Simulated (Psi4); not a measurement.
**wB97X-V/6-31G(d) (spherical functions) run of C2H5Br (bromoethane)**

What is the vertical singlet–triplet gap of C2H5Br (bromoethane) at wB97X-V/6-31G* (spherical functions)? 

Program for the calculation: Psi4 1.11.

**Measured values to compare with.**

NIST CCCBDB quotes, for the gas: dipole moment 2.03 D.

The results are compared with them further down.

**1. The structure to begin with**

The species is C2H5Br (8 atoms), meant as a singlet with charge 0. SMILES: `CCBr`. Geometry: relaxed at PBE0-D4/def2-TZVP.

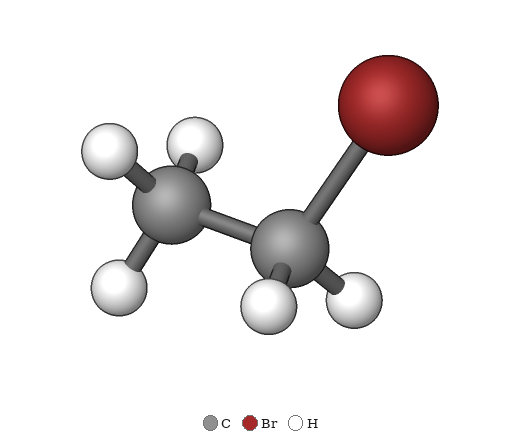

Viewed from a chosen angle; carbon grey, bromine red, hydrogen white.

**2. A single-point energy at wB97X-V/6-31G(d) (spherical functions)**

The input, c2h5br.in:

```
memory 1.6 GB

molecule system {
  0 1
  C     -0.81088148     1.11512739    -0.62134195
  C      0.45920345    -1.20791294     0.42046406
  Br     3.76905876    -0.42216482     1.83756968
  H     -2.65733288     0.59790935    -1.39707452
  H      0.30783639     1.96607106    -2.12915442
  H     -1.10133239     2.53091020     0.84848703
  H      0.81031456    -2.62728623    -1.02517642
  H     -0.60263366    -2.06093531     1.96077983
  units bohr
  symmetry c1
}

set {
  basis 6-31G*
  puream true
  e_convergence 1e-09
  d_convergence 1e-08
  scf_type pk
  dft_radial_points 99
  dft_spherical_points 590
}

energy_value, wavefunction = energy("wb97x-v", return_wfn=True)
```

Command:

```
$ psi4 -i c2h5br.in -o c2h5br.out -n 1
```

c2h5br.out:

```text
[...]
  Running in c1 symmetry.
[...]
  Nuclear repulsion =  164.590838577800611
[...]
  Multiplicity = 1
[...]
  Nalpha       = 26
  Nbeta        = 26
[...]
    Number of basis functions: 70
[...]
   @RKS iter   1: -2652.51735212531048   -1.67572e+00   1.98840e-02 ADIIS/DIIS
[...]
   @RKS iter  11: -2652.81462011758640   -6.82121e-12   7.54235e-09 DIIS
[...]
    Orbital Energies [Eh]
    ---------------------
    Doubly Occupied:
       1A   -482.593108     2A    -62.516020     3A    -56.325098
       4A    -56.321380     5A    -56.321367     6A    -10.336079
       7A    -10.282032     8A     -8.792304     9A     -6.622774
      10A     -6.609685    11A     -6.609607    12A     -2.723995
      13A     -2.720383    14A     -2.720318    15A     -2.710167
      16A     -2.710167    17A     -0.955629    18A     -0.858634
      19A     -0.742927    20A     -0.590107    21A     -0.555949
      22A     -0.512965    23A     -0.480124    24A     -0.451029
      25A     -0.374386    26A     -0.373333
[...]
  @RKS Final Energy: -2652.81462011758640
   => Energetics <=
    Nuclear Repulsion Energy =            164.5908385778006107
    One-Electron Energy =               -4014.9379944541037730
    Two-Electron Energy =                1277.3600834355838742
    DFT Exchange-Correlation Energy =     -80.0398830038980691
    Empirical Dispersion Energy =           0.0000000000000000
    VV10 Nonlocal Energy =                  0.2123353270314057
    Total Energy =                      -2652.8146201175859460
[...]
 Multipole Moments:
 ------------------------------------------------------------------------------------
     Multipole            Electronic (a.u.)      Nuclear  (a.u.)        Total (a.u.)
 ------------------------------------------------------------------------------------
 L = 1.  Multiply by 2.5417464519 to convert [e a0] to [Debye]
 Dipole X            :         12.2941512          -13.1011486           -0.8069975
 Dipole Y            :         -1.5785618            1.4606994           -0.1178624
 Dipole Z            :          6.1171232           -6.4766441           -0.3595209
 Magnitude           :                                                    0.8912866
[...]
```

Run time: 90 s. Hardware: 1 thread of AMD EPYC 9R14 (Zen 4), shared host; peak memory 1 GiB.

**3. The triplet at the same level**

The input, calc.in:

```
memory 1600 mb

molecule {
  0 3
  C
  C 1 R2
  Br 2 R3 1 A3
  H 1 R4 2 A4 3 D4
  H 1 R5 4 A5 2 D5
  H 1 R6 5 A6 4 D6
  H 2 R7 1 A7 5 D7
  H 2 R8 7 A8 1 D8

  R2 = 1.505599
  R3 = 1.950126
  A3 = 111.57076
  R4 = 1.094599
  A4 = 109.36859
  D4 = 179.99616
  R5 = 1.090816
  A5 = 108.26178
  D5 = 121.38375
  R6 = 1.090824
  A6 = 108.33127
  D6 = -117.19082
  R7 = 1.088071
  A7 = 112.48287
  D7 = -57.6582
  R8 = 1.088063
  A8 = 109.17767
  D8 = 125.60797
  units angstrom
  symmetry c1
  no_reorient
  no_com
}

set {
  reference uks
  puream true
  e_convergence 1e-09
  d_convergence 1e-08
  scf_type pk
  dft_radial_points 99
  dft_spherical_points 590
  maxiter 200
}

E, wfn = energy('wb97x-v/6-31G*', return_wfn=True)
print_variables()
```

Command:

```
$ psi4 -n 1 calc.in calc.out
```

calc.out:

```text
[...]
  Running in c1 symmetry.
[...]
  Nuclear repulsion =  164.590843058370780
[...]
  Multiplicity = 3
[...]
  Nalpha       = 27
  Nbeta        = 25
[...]
    Number of basis functions: 70
[...]
   @UKS iter   1: -2652.27048139224371   -1.42885e+00   1.98796e-02 DIIS/ADIIS
[...]
   @UKS iter  14: -2652.59263473651936   -1.40972e-11   9.05768e-09 DIIS
[...]
   @S^2 Observed:                2.004236828E+00
[...]
    Orbital Energies [Eh]
    ---------------------
    Alpha Occupied:
       1A   -482.651761     2A    -62.572511     3A    -56.383952
       4A    -56.378899     5A    -56.376820     6A    -10.260058
       7A    -10.252263     8A     -8.850428     9A     -6.684267
      10A     -6.669730    11A     -6.663224    12A     -2.784797
      13A     -2.781967    14A     -2.777198    15A     -2.766531
      16A     -2.766501    17A     -0.977664    18A     -0.867149
      19A     -0.733586    20A     -0.574609    21A     -0.554564
      22A     -0.498526    23A     -0.481058    24A     -0.462341
      25A     -0.437773    26A     -0.412601    27A     -0.158287
    Alpha Virtual:
[...]
  @UKS Final Energy: -2652.59263473651936
   => Energetics <=
    Nuclear Repulsion Energy =            164.5908430583707798
    One-Electron Energy =               -4013.4491772357314403
    Two-Electron Energy =                1276.1103948873173977
    DFT Exchange-Correlation Energy =     -80.0570341564418868
    Empirical Dispersion Energy =           0.0000000000000000
    VV10 Nonlocal Energy =                  0.2123387099656231
    Total Energy =                      -2652.5926347365193578
[...]
 Multipole Moments:
 ------------------------------------------------------------------------------------
     Multipole            Electronic (a.u.)      Nuclear  (a.u.)        Total (a.u.)
 ------------------------------------------------------------------------------------
 L = 1.  Multiply by 2.5417464519 to convert [e a0] to [Debye]
 Dipole X            :          0.0000532           -0.0000698           -0.0000166
 Dipole Y            :        -11.0050486           11.2749704            0.2699217
 Dipole Z            :          9.3492667           -9.4125283           -0.0632615
 Magnitude           :                                                    0.2772359
[...]
```

It took 2 min on 1 thread of AMD EPYC 9R14 (Zen 4), shared host; peak memory 1 GiB.

**4. What came out**

Level: wB97X-V/6-31G* (spherical functions).

| quantity | value |
| --- | --- |
| singlet: total energy | -2652.81462 Eh |
| singlet: dipole moment | 2.27 D |
| singlet: HOMO energy | -10.16 eV |
| singlet: LUMO energy | 2.64 eV |
| singlet: HOMO–LUMO gap | 12.80 eV |
| triplet: total energy | -2652.59263 Eh |
| triplet: dipole moment | 0.70 D |
| triplet: HOMO energy (highest over α and β) | -4.31 eV |
| triplet: LUMO energy (lowest over α and β) | -3.61 eV |
| triplet: ⟨S²⟩ | 2.004 |
| vertical energy of the triplet above the singlet | 6.041 eV |

At this shape the triplet lies 6.04 eV (139 kcal/mol) above the singlet. At wB97X-V/6-31G*: The measured dipole moment is 2.03 D (NIST CCCBDB); the computed value is 0.24 D (12 %) too high.
